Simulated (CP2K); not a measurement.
# PBE0/TZV2P-MOLOPT-PBE0-GTH (core potential) run of BrCl (bromine chloride)

We compute the energy of BrCl (bromine chloride). 

Program for the calculation: CP2K 2026.2.

1 further run of the same task is left out (set aside as unsound or not needed).

## Step 1: The system as given

The species is BrCl (2 atoms), meant as a singlet with charge 0. As SMILES, `ClBr`. The bond length is the measured one.

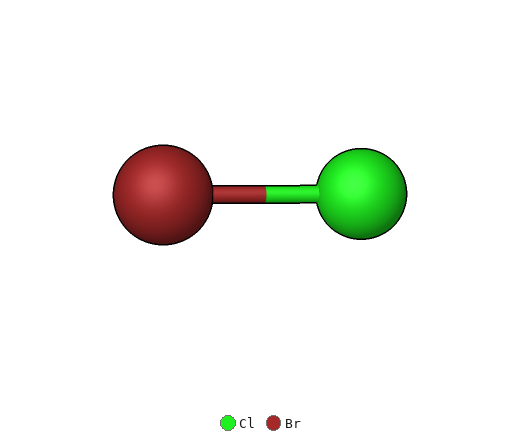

Viewed from a chosen angle; chlorine green, bromine red.

## Step 2: The energy at PBE0/TZV2P-MOLOPT-PBE0-GTH (core potential)

Contents of gas.inp:

```
&GLOBAL
  PROJECT gas
  RUN_TYPE ENERGY
  PRINT_LEVEL MEDIUM
&END GLOBAL
&FORCE_EVAL
  METHOD Quickstep
  &DFT
    BASIS_SET_FILE_NAME BASIS_MOLOPT_UZH
    BASIS_SET_FILE_NAME BASIS_ADMM_UZH
    POTENTIAL_FILE_NAME POTENTIAL_UZH
    ! Quickstep
    &QS
      METHOD GPW
      EPS_DEFAULT 1.0E-10
    &END QS
    &MGRID
      CUTOFF 400
      REL_CUTOFF 50
      NGRIDS 4
    &END MGRID
    ! isolated system
    &POISSON
      PERIODIC NONE
      POISSON_SOLVER WAVELET
    &END POISSON
    &SCF
      SCF_GUESS ATOMIC
      EPS_SCF 1.0E-06
      MAX_SCF 80
      ADDED_MOS 10
      &DIAGONALIZATION
        ALGORITHM STANDARD
      &END DIAGONALIZATION
      &MIXING
        METHOD DIRECT_P_MIXING
        ALPHA 0.4
      &END MIXING
    &END SCF
    ! functional
    &XC
      &XC_FUNCTIONAL
        &PBE
          SCALE_X 0.75
          SCALE_C 1.0
        &END PBE
      &END XC_FUNCTIONAL
      &HF
        FRACTION 0.25
        &SCREENING
          EPS_SCHWARZ 1.0E-09
        &END SCREENING
        &MEMORY
          MAX_MEMORY 1050
        &END MEMORY
      &END HF
    &END XC
    &AUXILIARY_DENSITY_MATRIX_METHOD
      ADMM_TYPE ADMMS
      EXCH_CORRECTION_FUNC PBEX
    &END AUXILIARY_DENSITY_MATRIX_METHOD
    &PRINT
      &MOMENTS
        PERIODIC F
        REFERENCE COM
        MAX_MOMENT 1
      &END MOMENTS
      &MO ON
        ENERGIES T
        OCCUPATION_NUMBERS T
        NDIGITS 6
        &EACH
          QS_SCF 0
        &END EACH
        ADD_LAST NUMERIC
      &END MO
      &HIRSHFELD OFF
      &END HIRSHFELD
    &END PRINT
  &END DFT
  ! atoms, cell and kinds
  &SUBSYS
    ! vacuum box
    &CELL
      ABC 12.1 12.1 12.1
      PERIODIC NONE
    &END CELL
    &COORD
      SCALED T
      Cl   0.50000000   0.50000000   0.41173285
      Br   0.50000000   0.50000000   0.58826715
    &END COORD
    &KIND Cl
      BASIS_SET ORB TZV2P-MOLOPT-PBE0-GTH-q7
      BASIS_SET AUX_FIT admm-tzp-q7
      POTENTIAL GTH-PBE0-q7
    &END KIND
    &KIND Br
      BASIS_SET ORB TZV2P-MOLOPT-PBE0-GTH-q7
      BASIS_SET AUX_FIT admm-tzp-q7
      POTENTIAL GTH-PBE0-q7
    &END KIND
  &END SUBSYS
&END FORCE_EVAL
```

Launch:

```sh
OMP_NUM_THREADS=1 cp2k.psmp -i gas.inp > gas.out 2>&1
```

**Question.** What will come out? Wanted: total energy; dipole moment; HOMO energy; LUMO energy; HOMO–LUMO gap.

**Answer.** As computed:

Level: PBE0/TZV2P-MOLOPT-PBE0-GTH (core potential).

```
     quantity         value
 total energy  -28.43901 Eh
dipole moment        0.58 D
  HOMO energy      -8.36 eV
  LUMO energy      -3.46 eV
HOMO–LUMO gap       4.90 eV
```

**Reading.** Experiment gives 0.52 D for the dipole moment (NIST CCCBDB), so the computed value is 0.06 D (11 %) too high.

**Sources of the measured values.**

From NIST CCCBDB, for the gas: dipole moment 0.52 D.

Run time: the CP2K run behind this (2 atoms in its input) took 80 s (wall time) on one thread of Intel Xeon Platinum 8488C (Sapphire Rapids). The host was shared, so the time is rough.
